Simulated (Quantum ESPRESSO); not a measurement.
# H (I4/mmm): converging a phonon run, part 7 of 8

Wanted: convergence of the phonon frequencies of H (I4/mmm).

Quantum ESPRESSO 7.5; DFT LDA, scalar-relativistic, plane waves, PseudoDojo norm-conserving pseudopotentials.

So far. Step 43 (The series together: ecutrho/ecutwfc): The optical modes lie up to 0.0 cm⁻¹ from the reference run of the series, and 0.00 cm⁻¹ in the run next to it. These are the frequencies of ph.x before the sum rule. Step 51 (Linear response at Γ, conv_thr 1e-10 Ry): The highest optical mode lies at 4071.8 cm⁻¹, +0.0 from the run before, and the lowest at 215.2 cm⁻¹; 29 response iterations. The relaxed cell has a = 2.812, c = 3.857 Å (conventional setting).

## (53) Zone-centre response, conv_thr 1e-12 Ry

It starts from a fresh copy of the ground state of step 52.

Input file ph.in:

```
phonons
&INPUTPH
  prefix = 'x'
  outdir = './tmp'
  fildyn = 's.dyn'
  tr2_ph = 1.0d-18
  epsil  = .true.
/
0.000000000000 0.000000000000 0.000000000000
```

Command:

```bash
$ OMP_NUM_THREADS=1 mpirun -n 4 ph.x -nk 4 -in ph.in > ph.out
```

The log of the run:

```text
[banners, grids, parts of the stress and lines that vanish by symmetry left out]
[banner, memory and clock lines left out]
Program PHONON v.7.5

[...]
Exchange-correlation= PW
                           (   1   4   0   0   0   0   0)
[...]
kinetic-energy cut-off    =      74.0000  Ry
     charge density cut-off    =     296.0000  Ry
     convergence threshold     =      1.0E-18
[...]
Exchange-correlation= PW
                           (   1   4   0   0   0   0   0)
[...]
q = (   0.0000000   0.0000000   0.0000000 )
     17 Sym.Ops. (with q -> -q+G )
     G cutoff =  205.4392  (   8871 G-vectors)     FFT grid: ( 30, 30, 30)
     number of k points=   163
[...]
Mode symmetry, D_4h(4/mmm) point group:
[...]
Dielectric constant
[...]
End of electric fields calculation
          Dielectric constant in cartesian axis
          (       1.877751004       0.000000000       0.000000000 )
[...]
atom    2  H     Mean Z*:        0.00002
      Ex  (        0.00002       -0.00000       -0.00000 )
      Ey  (       -0.00000        0.00002       -0.00000 )
      Ez  (        0.00000        0.00000        0.00001 )
          Effective charges Sum: Mean:        0.00003
[...]
Effective charges (d Force / dE) in cartesian axis with asr applied:
           atom    1  H     Mean Z*:        0.00000
[...]
atom    2  H     Mean Z*:       -0.00000
[...]
q = (    0.000000000   0.000000000   0.000000000 )
[...]
freq (    1) =      -0.022659 [THz] =      -0.755837 [cm-1]
     freq (    2) =      -0.022659 [THz] =      -0.755837 [cm-1]
     freq (    3) =       0.019240 [THz] =       0.641786 [cm-1]
     freq (    4) =       6.448842 [THz] =     215.110229 [cm-1]
     freq (    5) =       6.448842 [THz] =     215.110229 [cm-1]
     freq (    6) =     122.070774 [THz] =    4071.842743 [cm-1]
[...]
Mode symmetry, D_4h(4/mmm) point group:
     freq (   1-   2) =         -0.8  [cm-1]   --> E_u  X_5' M_5'  I
     freq (   3-   3) =          0.6  [cm-1]   --> A_2u X_4' M_4'  I
     freq (   4-   5) =        215.1  [cm-1]   --> E_g  X_5  M_5   R
     freq (   6-   6) =       4071.8  [cm-1]   --> A_1g X_1  M_1   R
```

Elapsed: 23 s, on 4 MPI ranks of Arm Neoverse N1, shared host; 91 s of CPU time.

The highest optical mode lies at 4071.8 cm⁻¹, -0.0 from the run before, and the lowest at 215.1 cm⁻¹; 29 response iterations.

## (54) The series together: conv_thr

No sum rule. Series, by row:

```
conv_thr (Ry)  mode 1 (cm⁻¹)  mode 2 (cm⁻¹)  mode 3 (cm⁻¹)  mode 4 (cm⁻¹)  mode 5 (cm⁻¹)  mode 6 (cm⁻¹)  mean ε∞  pressure (GPa)  CPU time (s)
      1.00e-4         -73.46         -73.46         -12.01          204.3          204.3           4072    2.015           -0.04         100.7
      1.00e-6          38.37          50.54          50.54          220.3          220.3           4072    2.014           -0.02         103.7
      1.00e-8           7.78           7.78           8.41          215.3          215.3           4072    2.015           -0.03         102.8
     1.00e-10           4.49           6.35           6.35          215.2          215.2           4072    2.015           -0.03           105
     1.00e-12          -0.76          -0.76           0.64          215.1          215.1           4072    2.015           -0.03         106.4
```

Shifts of the modes along the series. Frequency less that of the tightest run against log10 conv_thr:

| log10 conv_thr | optical mode 1 (cm⁻¹) | optical mode 3 (cm⁻¹) |
| --- | --- | --- |
| -12.00 | 0 | 0 |
| -10.00 | 0.08 | 0.01 |
| -8.00 | 0.22 | 0.01 |
| -6.00 | 5.15 | 0.21 |
| -4.00 | -10.8 | 0.01 |

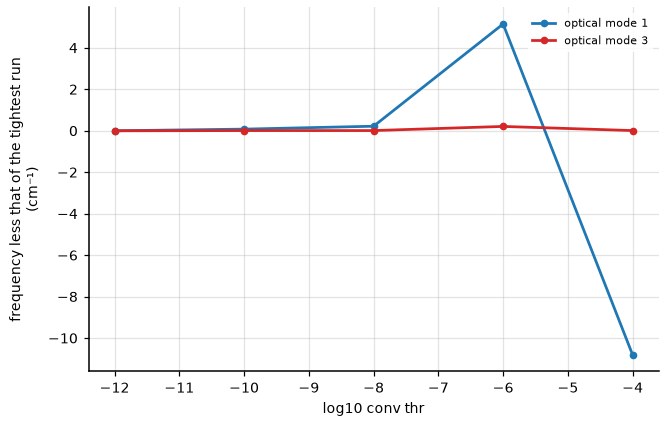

Frequency less that of the tightest run against log10 conv_thr.

The optical modes lie up to 10.8 cm⁻¹ from the reference run of the series, and 0.08 cm⁻¹ in the run next to it. These are the frequencies of ph.x before the sum rule.

## (55) Zone-centre response, tr2_ph 1e-08

tr2_ph bounds the squared change of the induced potential; errors in the frequencies go with its root.

It starts from a fresh copy of the ground state of step 52.

ph.in: that of step 53 with these lines changed.

```diff
@@ -5,3 +5,3 @@
   fildyn = 's.dyn'
-  tr2_ph = 1.0d-18
+  tr2_ph = 1.0d-08
   epsil  = .true.
```

The log of the run:

```text
[banners, grids, parts of the stress and lines that vanish by symmetry left out]
[banner, memory and clock lines left out]
Program PHONON v.7.5

[...]
Exchange-correlation= PW
                           (   1   4   0   0   0   0   0)
[...]
kinetic-energy cut-off    =      74.0000  Ry
     charge density cut-off    =     296.0000  Ry
     convergence threshold     =      1.0E-08
[...]
Exchange-correlation= PW
                           (   1   4   0   0   0   0   0)
[...]
q = (   0.0000000   0.0000000   0.0000000 )
     17 Sym.Ops. (with q -> -q+G )
     G cutoff =  205.4392  (   8871 G-vectors)     FFT grid: ( 30, 30, 30)
     number of k points=   163
[...]
Mode symmetry, D_4h(4/mmm) point group:
[...]
Dielectric constant
[...]
End of electric fields calculation
          Dielectric constant in cartesian axis
          (       1.884132876       0.000000000      -0.000000000 )
[...]
atom    2  H     Mean Z*:       -0.02218
      Ex  (       -0.03231       -0.00000        0.00000 )
      Ey  (        0.00000       -0.03231       -0.00000 )
      Ez  (        0.00000       -0.00000       -0.00191 )
          Effective charges Sum: Mean:       -0.04436
[...]
Effective charges (d Force / dE) in cartesian axis with asr applied:
           atom    1  H     Mean Z*:       -0.00000
[...]
atom    2  H     Mean Z*:        0.00000
[...]
q = (    0.000000000   0.000000000   0.000000000 )
[...]
freq (    1) =     -23.832256 [THz] =    -794.958482 [cm-1]
     freq (    2) =     -23.832256 [THz] =    -794.958482 [cm-1]
     freq (    3) =       5.605920 [THz] =     186.993350 [cm-1]
     freq (    4) =       7.958876 [THz] =     265.479535 [cm-1]
     freq (    5) =       7.958876 [THz] =     265.479535 [cm-1]
     freq (    6) =     119.861904 [THz] =    3998.162755 [cm-1]
[...]
Mode symmetry, D_4h(4/mmm) point group:
     freq (   1-   2) =       -795.0  [cm-1]   --> E_u  X_5' M_5'  I
     freq (   3-   3) =        187.0  [cm-1]   --> A_2u X_4' M_4'  I
     freq (   4-   5) =        265.5  [cm-1]   --> E_g  X_5  M_5   R
     freq (   6-   6) =       3998.2  [cm-1]   --> A_1g X_1  M_1   R
```

Elapsed: 9.4 s, on 4 MPI ranks.

## (56) Linear response at Γ, tr2_ph 1e-10

It starts from a fresh copy of the ground state of step 52.

ph.in: that of step 55 with these lines changed.

```diff
@@ -5,3 +5,3 @@
   fildyn = 's.dyn'
-  tr2_ph = 1.0d-08
+  tr2_ph = 1.0d-10
   epsil  = .true.
```

The log of the run:

```text
[banners, grids, parts of the stress and lines that vanish by symmetry left out]
[banner, memory and clock lines left out]
Program PHONON v.7.5

[...]
Exchange-correlation= PW
                           (   1   4   0   0   0   0   0)
[...]
kinetic-energy cut-off    =      74.0000  Ry
     charge density cut-off    =     296.0000  Ry
     convergence threshold     =      1.0E-10
[...]
Exchange-correlation= PW
                           (   1   4   0   0   0   0   0)
[...]
q = (   0.0000000   0.0000000   0.0000000 )
     17 Sym.Ops. (with q -> -q+G )
     G cutoff =  205.4392  (   8871 G-vectors)     FFT grid: ( 30, 30, 30)
     number of k points=   163
[...]
Mode symmetry, D_4h(4/mmm) point group:
[...]
Dielectric constant
[...]
End of electric fields calculation
          Dielectric constant in cartesian axis
          (       1.878670720      -0.000000000      -0.000000000 )
[...]
atom    2  H     Mean Z*:       -0.00413
      Ex  (       -0.00633        0.00000        0.00000 )
      Ey  (        0.00000       -0.00633        0.00000 )
      Ez  (        0.00000        0.00000        0.00028 )
          Effective charges Sum: Mean:       -0.00825
[...]
Effective charges (d Force / dE) in cartesian axis with asr applied:
           atom    1  H     Mean Z*:       -0.00000
[...]
atom    2  H     Mean Z*:        0.00000
[...]
q = (    0.000000000   0.000000000   0.000000000 )
[...]
freq (    1) =       3.174467 [THz] =     105.888828 [cm-1]
     freq (    2) =       3.174467 [THz] =     105.888828 [cm-1]
     freq (    3) =       3.970559 [THz] =     132.443596 [cm-1]
     freq (    4) =       7.043694 [THz] =     234.952347 [cm-1]
     freq (    5) =       7.043694 [THz] =     234.952347 [cm-1]
     freq (    6) =     122.047573 [THz] =    4071.068816 [cm-1]
[...]
Mode symmetry, D_4h(4/mmm) point group:
     freq (   1-   2) =        105.9  [cm-1]   --> E_u  X_5' M_5'  I
     freq (   3-   3) =        132.4  [cm-1]   --> A_2u X_4' M_4'  I
     freq (   4-   5) =        235.0  [cm-1]   --> E_g  X_5  M_5   R
     freq (   6-   6) =       4071.1  [cm-1]   --> A_1g X_1  M_1   R
```

It took 13 s on 4 MPI ranks; 51 s of CPU time.

## (57) Linear response at Γ, tr2_ph 1e-12

It starts from a fresh copy of the ground state of step 52.

ph.in: that of step 56 with these lines changed.

```diff
@@ -5,3 +5,3 @@
   fildyn = 's.dyn'
-  tr2_ph = 1.0d-10
+  tr2_ph = 1.0d-12
   epsil  = .true.
```

The log of the run:

```text
[banners, grids, parts of the stress and lines that vanish by symmetry left out]
[banner, memory and clock lines left out]
Program PHONON v.7.5

[...]
Exchange-correlation= PW
                           (   1   4   0   0   0   0   0)
[...]
kinetic-energy cut-off    =      74.0000  Ry
     charge density cut-off    =     296.0000  Ry
     convergence threshold     =      1.0E-12
[...]
Exchange-correlation= PW
                           (   1   4   0   0   0   0   0)
[...]
q = (   0.0000000   0.0000000   0.0000000 )
     17 Sym.Ops. (with q -> -q+G )
     G cutoff =  205.4392  (   8871 G-vectors)     FFT grid: ( 30, 30, 30)
     number of k points=   163
[...]
Mode symmetry, D_4h(4/mmm) point group:
[...]
Dielectric constant
[...]
End of electric fields calculation
          Dielectric constant in cartesian axis
          (       1.877500230       0.000000000       0.000000000 )
[...]
atom    2  H     Mean Z*:        0.00049
      Ex  (        0.00074       -0.00000       -0.00000 )
      Ey  (       -0.00000        0.00074       -0.00000 )
      Ez  (       -0.00000       -0.00000        0.00001 )
          Effective charges Sum: Mean:        0.00099
[...]
Effective charges (d Force / dE) in cartesian axis with asr applied:
           atom    1  H     Mean Z*:        0.00000
[...]
atom    2  H     Mean Z*:       -0.00000
[...]
q = (    0.000000000   0.000000000   0.000000000 )
[...]
freq (    1) =      -0.145177 [THz] =      -4.842572 [cm-1]
     freq (    2) =       3.174467 [THz] =     105.888828 [cm-1]
     freq (    3) =       3.174467 [THz] =     105.888828 [cm-1]
     freq (    4) =       6.500804 [THz] =     216.843495 [cm-1]
     freq (    5) =       6.500804 [THz] =     216.843495 [cm-1]
     freq (    6) =     122.066486 [THz] =    4071.699695 [cm-1]
[...]
Mode symmetry, D_4h(4/mmm) point group:
     freq (   1-   1) =         -4.8  [cm-1]   --> A_2u X_4' M_4'  I
     freq (   2-   3) =        105.9  [cm-1]   --> E_u  X_5' M_5'  I
     freq (   4-   5) =        216.8  [cm-1]   --> E_g  X_5  M_5   R
     freq (   6-   6) =       4071.7  [cm-1]   --> A_1g X_1  M_1   R
```

Run time: 15 s. Hardware: 4 MPI ranks.

## (58) Zone-centre response, tr2_ph 1e-14

It starts from a fresh copy of the ground state of step 52.

ph.in: that of step 57 with these lines changed.

```diff
@@ -5,3 +5,3 @@
   fildyn = 's.dyn'
-  tr2_ph = 1.0d-12
+  tr2_ph = 1.0d-14
   epsil  = .true.
```

The log of the run:

```text
[banners, grids, parts of the stress and lines that vanish by symmetry left out]
[banner, memory and clock lines left out]
Program PHONON v.7.5

[...]
Exchange-correlation= PW
                           (   1   4   0   0   0   0   0)
[...]
kinetic-energy cut-off    =      74.0000  Ry
     charge density cut-off    =     296.0000  Ry
     convergence threshold     =      1.0E-14
[...]
Exchange-correlation= PW
                           (   1   4   0   0   0   0   0)
[...]
q = (   0.0000000   0.0000000   0.0000000 )
     17 Sym.Ops. (with q -> -q+G )
     G cutoff =  205.4392  (   8871 G-vectors)     FFT grid: ( 30, 30, 30)
     number of k points=   163
[...]
Mode symmetry, D_4h(4/mmm) point group:
[...]
Dielectric constant
[...]
End of electric fields calculation
          Dielectric constant in cartesian axis
          (       1.877750853       0.000000000      -0.000000000 )
[...]
atom    2  H     Mean Z*:        0.00002
      Ex  (        0.00002       -0.00000       -0.00000 )
      Ey  (       -0.00000        0.00002       -0.00000 )
      Ez  (       -0.00000        0.00000        0.00001 )
          Effective charges Sum: Mean:        0.00003
[...]
Effective charges (d Force / dE) in cartesian axis with asr applied:
           atom    1  H     Mean Z*:        0.00000
[...]
atom    2  H     Mean Z*:       -0.00000
[...]
q = (    0.000000000   0.000000000   0.000000000 )
[...]
freq (    1) =      -0.145177 [THz] =      -4.842572 [cm-1]
     freq (    2) =       0.410819 [THz] =      13.703431 [cm-1]
     freq (    3) =       0.410819 [THz] =      13.703431 [cm-1]
     freq (    4) =       6.464406 [THz] =     215.629373 [cm-1]
     freq (    5) =       6.464406 [THz] =     215.629373 [cm-1]
     freq (    6) =     122.071344 [THz] =    4071.861755 [cm-1]
[...]
Mode symmetry, D_4h(4/mmm) point group:
     freq (   1-   1) =         -4.8  [cm-1]   --> A_2u X_4' M_4'  I
     freq (   2-   3) =         13.7  [cm-1]   --> E_u  X_5' M_5'  I
     freq (   4-   5) =        215.6  [cm-1]   --> E_g  X_5  M_5   R
     freq (   6-   6) =       4071.9  [cm-1]   --> A_1g X_1  M_1   R
```

Wall time 18 s (4 MPI ranks).

## (59) Linear response at Γ, tr2_ph 1e-16

It starts from a fresh copy of the ground state of step 52.

ph.in: that of step 58 with these lines changed.

```diff
@@ -5,3 +5,3 @@
   fildyn = 's.dyn'
-  tr2_ph = 1.0d-14
+  tr2_ph = 1.0d-16
   epsil  = .true.
```

The log of the run:

```text
[banners, grids, parts of the stress and lines that vanish by symmetry left out]
[banner, memory and clock lines left out]
Program PHONON v.7.5

[...]
Exchange-correlation= PW
                           (   1   4   0   0   0   0   0)
[...]
kinetic-energy cut-off    =      74.0000  Ry
     charge density cut-off    =     296.0000  Ry
     convergence threshold     =      1.0E-16
[...]
Exchange-correlation= PW
                           (   1   4   0   0   0   0   0)
[...]
q = (   0.0000000   0.0000000   0.0000000 )
     17 Sym.Ops. (with q -> -q+G )
     G cutoff =  205.4392  (   8871 G-vectors)     FFT grid: ( 30, 30, 30)
     number of k points=   163
[...]
Mode symmetry, D_4h(4/mmm) point group:
[...]
Dielectric constant
[...]
End of electric fields calculation
          Dielectric constant in cartesian axis
          (       1.877750853       0.000000000      -0.000000000 )
[...]
atom    2  H     Mean Z*:        0.00002
      Ex  (        0.00002       -0.00000       -0.00000 )
      Ey  (       -0.00000        0.00002       -0.00000 )
      Ez  (       -0.00000        0.00000        0.00001 )
          Effective charges Sum: Mean:        0.00003
[...]
Effective charges (d Force / dE) in cartesian axis with asr applied:
           atom    1  H     Mean Z*:        0.00000
[...]
atom    2  H     Mean Z*:       -0.00000
[...]
q = (    0.000000000   0.000000000   0.000000000 )
[...]
freq (    1) =      -0.153124 [THz] =      -5.107673 [cm-1]
     freq (    2) =      -0.153124 [THz] =      -5.107673 [cm-1]
     freq (    3) =      -0.090960 [THz] =      -3.034089 [cm-1]
     freq (    4) =       6.448842 [THz] =     215.110229 [cm-1]
     freq (    5) =       6.448842 [THz] =     215.110229 [cm-1]
     freq (    6) =     122.070774 [THz] =    4071.842743 [cm-1]
[...]
Mode symmetry, D_4h(4/mmm) point group:
     freq (   1-   2) =         -5.1  [cm-1]   --> E_u  X_5' M_5'  I
     freq (   3-   3) =         -3.0  [cm-1]   --> A_2u X_4' M_4'  I
     freq (   4-   5) =        215.1  [cm-1]   --> E_g  X_5  M_5   R
     freq (   6-   6) =       4071.8  [cm-1]   --> A_1g X_1  M_1   R
```

Run time: 21 s. Hardware: 4 MPI ranks.

The highest optical mode lies at 4071.8 cm⁻¹, -0.0 from the run before, and the lowest at 215.1 cm⁻¹; 26 response iterations.

## (60) Linear response at Γ, tr2_ph 1e-18

It starts from a fresh copy of the ground state of step 52.

ph.in: that of step 59 with these lines changed.

```diff
@@ -5,3 +5,3 @@
   fildyn = 's.dyn'
-  tr2_ph = 1.0d-16
+  tr2_ph = 1.0d-18
   epsil  = .true.
```

The log of the run:

```text
[banners, grids, parts of the stress and lines that vanish by symmetry left out]
[banner, memory and clock lines left out]
Program PHONON v.7.5

[...]
Exchange-correlation= PW
                           (   1   4   0   0   0   0   0)
[...]
kinetic-energy cut-off    =      74.0000  Ry
     charge density cut-off    =     296.0000  Ry
     convergence threshold     =      1.0E-18
[...]
Exchange-correlation= PW
                           (   1   4   0   0   0   0   0)
[...]
q = (   0.0000000   0.0000000   0.0000000 )
     17 Sym.Ops. (with q -> -q+G )
     G cutoff =  205.4392  (   8871 G-vectors)     FFT grid: ( 30, 30, 30)
     number of k points=   163
[...]
Mode symmetry, D_4h(4/mmm) point group:
[...]
Dielectric constant
[...]
End of electric fields calculation
          Dielectric constant in cartesian axis
          (       1.877751004       0.000000000       0.000000000 )
[...]
atom    2  H     Mean Z*:        0.00002
      Ex  (        0.00002       -0.00000       -0.00000 )
      Ey  (       -0.00000        0.00002       -0.00000 )
      Ez  (        0.00000        0.00000        0.00001 )
          Effective charges Sum: Mean:        0.00003
[...]
Effective charges (d Force / dE) in cartesian axis with asr applied:
           atom    1  H     Mean Z*:        0.00000
[...]
atom    2  H     Mean Z*:       -0.00000
[...]
q = (    0.000000000   0.000000000   0.000000000 )
[...]
freq (    1) =      -0.022659 [THz] =      -0.755837 [cm-1]
     freq (    2) =      -0.022659 [THz] =      -0.755837 [cm-1]
     freq (    3) =       0.019240 [THz] =       0.641786 [cm-1]
     freq (    4) =       6.448842 [THz] =     215.110229 [cm-1]
     freq (    5) =       6.448842 [THz] =     215.110229 [cm-1]
     freq (    6) =     122.070774 [THz] =    4071.842743 [cm-1]
[...]
Mode symmetry, D_4h(4/mmm) point group:
     freq (   1-   2) =         -0.8  [cm-1]   --> E_u  X_5' M_5'  I
     freq (   3-   3) =          0.6  [cm-1]   --> A_2u X_4' M_4'  I
     freq (   4-   5) =        215.1  [cm-1]   --> E_g  X_5  M_5   R
     freq (   6-   6) =       4071.8  [cm-1]   --> A_1g X_1  M_1   R
```

Wall time 22 s (4 MPI ranks); 87 s of CPU time.

The highest optical mode lies at 4071.8 cm⁻¹, +0.0 from the run before, and the lowest at 215.1 cm⁻¹; 29 response iterations.

(Continued in part 8 of 8.)

[Host names and launcher messages were left out of these logs when they were recorded.]

[Logs are printed without paths, hosts, clocks, repeated set-up lines and the standing remarks that a program may print on its own settings, such as how far it seeks lower states.]

[Hosts, paths, dates, database ids (printed as entryN), source tags and the programs' standing remarks are cut or masked in the printed files.]
